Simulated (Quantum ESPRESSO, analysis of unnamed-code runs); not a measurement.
## Vibrations at H_i in MgO (Fm-3m) from displaced atoms (Quantum ESPRESSO)

Aim: the highest vibrational modes at H_i in MgO (Fm-3m), charge +1, from forces under small displacements. Model: a cell of 54 host atoms with 1 H put in.

Calculated with Quantum ESPRESSO 7.5; Quantum ESPRESSO plane-wave DFT, PBEsol, GBRV 1.5 PBEsol potentials; relaxation and finite-displacement force constants of a defect supercell.

### 1. The structure

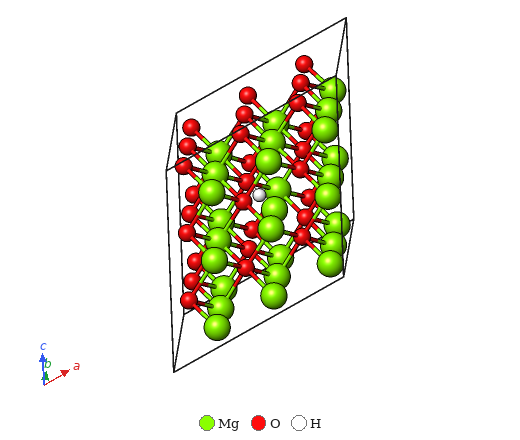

The cell as given, slightly off an axis (magnesium green, oxygen red, hydrogen white).

The cell holds 55 atoms: 27 Mg, 27 O and 1 H. Cell: a = 8.941 Å, b = 8.941 Å, c = 8.941 Å, α = 60.0°, β = 60.0°, γ = 60.0°. It derives from MgO. Nearest the centre at fractional (0.579, 0.421, 0.421): H55 at 0.03 Å, O28 at 1.00 Å, Mg45 at 1.10 Å, Mg47 at 2.32 Å, Mg33 at 2.32 Å, Mg51 at 2.32 Å, Mg29 at 2.33 Å, O26 at 2.38 Å. The cell carries charge +1.

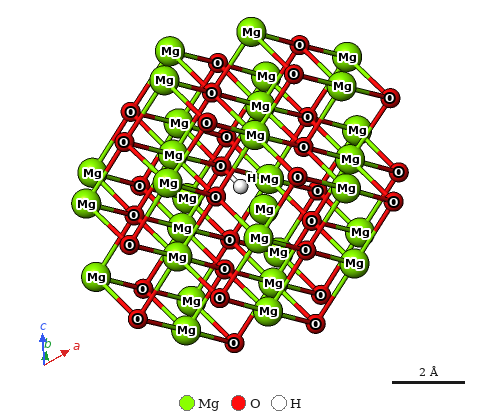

The atoms within 5 Å of the centre.

The host's cell was relaxed beforehand at this level; the supercell's shortest repeat is 8.9 Å, and it is sampled at the zone centre.

### 2. Relaxation

Harmonic modes want a structure without forces; the start is slightly displaced and has no symmetry.

File pw.in:

```
&CONTROL
  calculation = 'relax'
  prefix = 'pwscf'
  outdir = './tmp'
  pseudo_dir = './pseudo'
  tprnfor = .true.
  disk_io = 'low'
  nstep = 90
  forc_conv_thr = 0.00047
  etot_conv_thr = 0.0001
/
&SYSTEM
  ibrav = 0
  A = 8.9411112
  nat = 55
  ntyp = 3
  ecutwfc = 45
  ecutrho = 360
  nbnd = 224
  occupations = 'smearing'
  smearing = 'fd'
  degauss = 0.00073499
  tot_charge = 1
  nosym = .true.
/
&ELECTRONS
  conv_thr = 6d-08
  electron_maxstep = 100
  mixing_beta = 0.5
/
&IONS
  ion_dynamics = 'bfgs'
/
ATOMIC_SPECIES
Mg    24.3050 mg_pbesol_v1.4.uspp.F.UPF
O     15.9990 o_pbesol_v1.2.uspp.F.UPF
H      1.0080 h_pbesol_v1.4.uspp.F.UPF
CELL_PARAMETERS alat
   0.0000000000    0.7071067810    0.7071067810
   0.7071067810    0.0000000000    0.7071067810
   0.7071067810    0.7071067810    0.0000000000
ATOMIC_POSITIONS alat
Mg     0.0000020638    0.0005011886   -0.0004599057
O      0.2342081644    0.2349394847    0.2340386306
Mg     0.2358031599    0.2379506642   -0.0008257472
O      0.4703635848    0.4722263012    0.2363009896
Mg     0.4715813683    0.4698435267   -0.0000490741
O      0.7082732521    0.7048516678    0.2349345441
Mg     0.2325126858   -0.0021633850    0.2326124849
O      0.4710101215    0.2335759366    0.4718596057
Mg     0.4716674932    0.2353886568    0.2314800340
O      0.7062030462    0.4713231534    0.4715946128
Mg     0.7045397582    0.4706030209    0.2340606539
O      0.9414521006    0.7088865911    0.4700497651
Mg     0.4713499609    0.0014836912    0.4704254470
O      0.7069193849    0.2358875798    0.7072137841
Mg     0.7050515737    0.2358299965    0.4736841424
O      0.9402134837    0.4728462587    0.7073070146
Mg     0.9417328825    0.4747605072    0.4726833210
O      1.1764993221    0.7072317927    0.7080742608
Mg    -0.0003167092    0.2368479405    0.2355906680
O      0.2368216641    0.4738178492    0.4702710001
Mg     0.2360430546    0.4706272556    0.2359157714
O      0.4694128311    0.7061349193    0.4710753737
Mg     0.4729123263    0.7090280557    0.2334818521
O      0.7057736542    0.9438943149    0.4680619499
Mg     0.2349252263    0.2355390475    0.4735133441
O      0.4725610949    0.4708555731    0.7064884420
Mg     0.4709847819    0.4739604604    0.4706864473
O      0.7065973135    0.7076982999    0.7069041712
Mg     0.7067758084    0.7052377732    0.4713851918
O      0.9420648701    0.9447653884    0.7082024309
Mg     0.4713640163    0.2368235656    0.7065366010
O      0.7088718743    0.4713954621    0.9437877492
Mg     0.7049411220    0.4719861263    0.7042745758
O      0.9393944843    0.7065959773    0.9412992834
Mg     0.9430842635    0.7108726831    0.7057114458
O      1.1774645466    0.9431536360    0.9436361421
Mg    -0.0002959465    0.4710590429    0.4725830033
O      0.2365744802    0.7053726412    0.7069739430
Mg     0.2357614591    0.7053377314    0.4718404382
O      0.4699651753    0.9444398231    0.7074301400
Mg     0.4715543452    0.9418175063    0.4712055356
O      0.7037552743    1.1766132030    0.7077154970
Mg     0.2321312830    0.4728248282    0.7041774531
O      0.4726740584    0.7056883382    0.9441159110
Mg     0.4716242102    0.7045285194    0.7092024077
O      0.7095254521    0.9426986442    0.9423495074
Mg     0.7068385812    0.9411730831    0.7089498183
O      0.9418982621    1.1784254224    0.9414781726
Mg     0.4703541930    0.4692609530    0.9449179559
O      0.7068482770    0.7087272535    1.1785336556
Mg     0.7059418192    0.7065587195    0.9418691732
O      0.9428223939    0.9421794773    1.1780081399
Mg     0.9404962841    0.9414554413    0.9455839608
O      1.1773852115    1.1767429078    1.1790772152
H      0.5970674029    0.7046674461    0.7067569556
K_POINTS gamma
```

Run with:

```bash
$ OMP_NUM_THREADS=1 mpirun -n 4 pw.x -in pw.in > pw.out
```

The program printed:

```text
[shortened: banners, details of potentials and solvers, and blank lines are left out]
     gamma-point specific algorithms are used
     one sub-group per band group will be used
     scalapack distributed-memory algorithm (size of sub-group:  2*  2 procs)
     bravais-lattice index     =            0
     lattice parameter (alat)  =      16.8963  a.u.
     unit-cell volume          =    3410.7987 (a.u.)^3
     number of atoms/cell      =           55
     number of atomic types    =            3
     number of electrons       =       432.00
     number of Kohn-Sham states=          224
     kinetic-energy cutoff     =      45.0000  Ry
     charge density cutoff     =     360.0000  Ry
     scf convergence threshold =      6.0E-08
     mixing beta               =       0.5000
     number of iterations used =            8  plain     mixing
     energy convergence thresh.=      1.0E-04
     force convergence thresh. =      4.7E-04
     Exchange-correlation= SLA  PW   PSX  PSC
                           (   1   4  10   8   0   0   0)
     nstep                     =           90
     crystal axes: (cart. coord. in units of alat)
               a(1) = (   0.000000   0.707107   0.707107 )
               a(2) = (   0.707107   0.000000   0.707107 )
               a(3) = (   0.707107   0.707107   0.000000 )
     PseudoPot. # 1 for Mg read from file:
     mg_pbesol_v1.4.uspp.F.UPF
     Pseudo is Ultrasoft, Zval = 10.0
[...]
PseudoPot. # 2 for O  read from file:
     o_pbesol_v1.2.uspp.F.UPF
     Pseudo is Ultrasoft + core correction, Zval =  6.0
[...]
PseudoPot. # 3 for H  read from file:
     h_pbesol_v1.4.uspp.F.UPF
     Pseudo is Ultrasoft, Zval =  1.0
     atomic species   valence    mass     pseudopotential
     Mg               10.00    24.30500     Mg( 1.00)
     O                 6.00    15.99900     O ( 1.00)
     H                 1.00     1.00800     H ( 1.00)
     No symmetry found
     site n.     atom                  positions (alat units)
         1        Mg     tau(   1) = (   0.0000021   0.0005012  -0.0004599  )
         2        O      tau(   2) = (   0.2342082   0.2349395   0.2340386  )
         3        Mg     tau(   3) = (   0.2358032   0.2379507  -0.0008257  )
         4        O      tau(   4) = (   0.4703636   0.4722263   0.2363010  )
[...]
number of k points=     1  Fermi-Dirac smearing, width (Ry)=  0.0007
                       cart. coord. in units 2pi/alat
        k(    1) = (   0.0000000   0.0000000   0.0000000), wk =   2.0000000
     Dense  grid:   196575 G-vectors     FFT dimensions: ( 108, 108, 108)
     Smooth grid:    69672 G-vectors     FFT dimensions: (  75,  75,  75)
     Check: negative core charge=   -0.000002
     starting charge     424.8938, renormalised to     432.0000
     Self-consistent Calculation
     iteration #  1     ecut=    45.00 Ry     beta= 0.50
     total energy              =   -4253.47566437 Ry
     estimated scf accuracy    <      10.07580172 Ry
     iteration #  2     ecut=    45.00 Ry     beta= 0.50
     total energy              =   -4256.37737469 Ry
     estimated scf accuracy    <       1.79650697 Ry
     iteration #  3     ecut=    45.00 Ry     beta= 0.50
     total energy              =   -4256.56030842 Ry
     estimated scf accuracy    <       0.11548099 Ry
[...]
[... 283 further cycles ...]
[...]
estimated scf accuracy    <       0.00000010 Ry
     iteration #  4     ecut=    45.00 Ry     beta= 0.50
     total energy              =   -4256.92182643 Ry
     estimated scf accuracy    <       0.00000001 Ry
     iteration #  5     ecut=    45.00 Ry     beta= 0.50
     total energy              =   -4256.92182643 Ry
     estimated scf accuracy    <          1.0E-09 Ry
     iteration #  6     ecut=    45.00 Ry     beta= 0.50
     End of self-consistent calculation
          k = 0.0000 0.0000 0.0000 (  8631 PWs)   bands (ev):
   -64.4045 -64.4038 -64.4019 -64.3150 -64.3138 -64.3120 -64.1692 -64.1674
   -64.1668 -64.1662 -64.1658 -64.1641 -64.1373 -64.1351 -64.1349 -64.0766
   -64.0743 -64.0739 -64.0660 -64.0639 -64.0634 -64.0550 -64.0528 -64.0517
   -64.0342 -64.0273 -63.9384 -31.4534 -31.4441 -31.4425 -31.3721 -31.3697
[...]
the Fermi energy is    10.4290 ev
!    total energy              =   -4256.92182643 Ry
     estimated scf accuracy    <          1.2E-10 Ry
     smearing contrib. (-TS)   =       0.00000000 Ry
     internal energy E=F+TS    =   -4256.92182643 Ry
     The total energy is F=E-TS. E is the sum of the following terms:
     one-electron contribution =   -2350.33785849 Ry
     hartree contribution      =    1302.05251164 Ry
     xc contribution           =    -650.60579828 Ry
     ewald contribution        =   -2558.03068131 Ry
     convergence has been achieved in   6 iterations
     Forces acting on atoms (cartesian axes, Ry/au):
     atom    1 type  1   force =    -0.00014074    0.00003606   -0.00001389
     atom    2 type  2   force =    -0.00019076    0.00015925    0.00017655
     atom    3 type  1   force =    -0.00015192   -0.00009867   -0.00007204
     atom    4 type  2   force =     0.00004413    0.00008926    0.00016780
[...]
Total force =     0.001912     Total SCF correction =     0.000025
     Energy error            =      1.0E-05 Ry
     Gradient error          =      5.9E-04 Ry/Bohr
     number of scf cycles    =  44
     number of bfgs steps    =  42
     energy             old  =   -4256.9218160110 Ry
     energy             new  =   -4256.9218264337 Ry
     CASE: energy            _new < energy            _old
     new trust radius        =       0.0036972733 bohr
     new conv_thr            =       0.0000000006 Ry
ATOMIC_POSITIONS (alat)
Mg              -0.0026243890       -0.0000221116       -0.0002243040
O                0.2342510993        0.2367702324        0.2365523400
Mg               0.2342539982        0.2368628449        0.0009086721
O                0.4709960449        0.4735755741        0.2377723098
[...]
Check: negative core charge=   -0.000002
     Self-consistent Calculation
     iteration #  1     ecut=    45.00 Ry     beta= 0.50
     total energy              =   -4256.92183178 Ry
     estimated scf accuracy    <       0.00000326 Ry
     iteration #  2     ecut=    45.00 Ry     beta= 0.50
     total energy              =   -4256.92183213 Ry
     estimated scf accuracy    <       0.00000032 Ry
     iteration #  3     ecut=    45.00 Ry     beta= 0.50
     total energy              =   -4256.92183216 Ry
     estimated scf accuracy    <       0.00000006 Ry
     iteration #  4     ecut=    45.00 Ry     beta= 0.50
     total energy              =   -4256.92183217 Ry
     estimated scf accuracy    <          7.4E-09 Ry
     iteration #  5     ecut=    45.00 Ry     beta= 0.50
     End of self-consistent calculation
          k = 0.0000 0.0000 0.0000 (  8631 PWs)   bands (ev):
   -64.4051 -64.4045 -64.4038 -64.3155 -64.3144 -64.3132 -64.1689 -64.1671
   -64.1666 -64.1661 -64.1658 -64.1640 -64.1368 -64.1347 -64.1343 -64.0772
   -64.0752 -64.0736 -64.0653 -64.0633 -64.0626 -64.0543 -64.0521 -64.0514
   -64.0340 -64.0262 -63.9385 -31.4544 -31.4448 -31.4441 -31.3729 -31.3704
[...]
the Fermi energy is    10.4285 ev
!    total energy              =   -4256.92183217 Ry
     estimated scf accuracy    <          5.7E-10 Ry
     smearing contrib. (-TS)   =       0.00000000 Ry
     internal energy E=F+TS    =   -4256.92183217 Ry
     The total energy is F=E-TS. E is the sum of the following terms:
     one-electron contribution =   -2350.34385122 Ry
     hartree contribution      =    1302.05559969 Ry
     xc contribution           =    -650.60574498 Ry
     ewald contribution        =   -2558.02783567 Ry
     convergence has been achieved in   5 iterations
     Forces acting on atoms (cartesian axes, Ry/au):
     atom    1 type  1   force =    -0.00001392    0.00011046    0.00007441
     atom    2 type  2   force =    -0.00010151    0.00005215    0.00011911
     atom    3 type  1   force =    -0.00009437   -0.00014669   -0.00004857
     atom    4 type  2   force =     0.00009154    0.00011767   -0.00000256
[...]
Total force =     0.001466     Total SCF correction =     0.000048
     Energy error            =      5.7E-06 Ry
     Gradient error          =      3.4E-04 Ry/Bohr
     bfgs converged in  45 scf cycles and  43 bfgs steps
     (criteria: energy <  1.0E-04 Ry, force <  4.7E-04 Ry/Bohr)
     End of BFGS Geometry Optimization
     Final energy             =   -4256.9218321718 Ry
Begin final coordinates
ATOMIC_POSITIONS (alat)
Mg              -0.0026243890       -0.0000221116       -0.0002243040
O                0.2342510993        0.2367702324        0.2365523400
Mg               0.2342539982        0.2368628449        0.0009086721
O                0.4709960449        0.4735755741        0.2377723098
[...]
End final coordinates
   JOB DONE.
```

Run time: 18 min. Hardware: 4 MPI ranks of Arm Neoverse V1, shared host; peak memory 1.5 GiB; 70 min of CPU time.

(Continued in part 2 of 2.)

[Logs are printed without paths, hosts, clocks, repeated set-up lines and the standing remarks that a program may print on its own settings, such as how far it seeks lower states.]

[Hosts, paths, dates, database ids (printed as entryN), source tags and the programs' standing remarks are cut or masked in the printed files.]
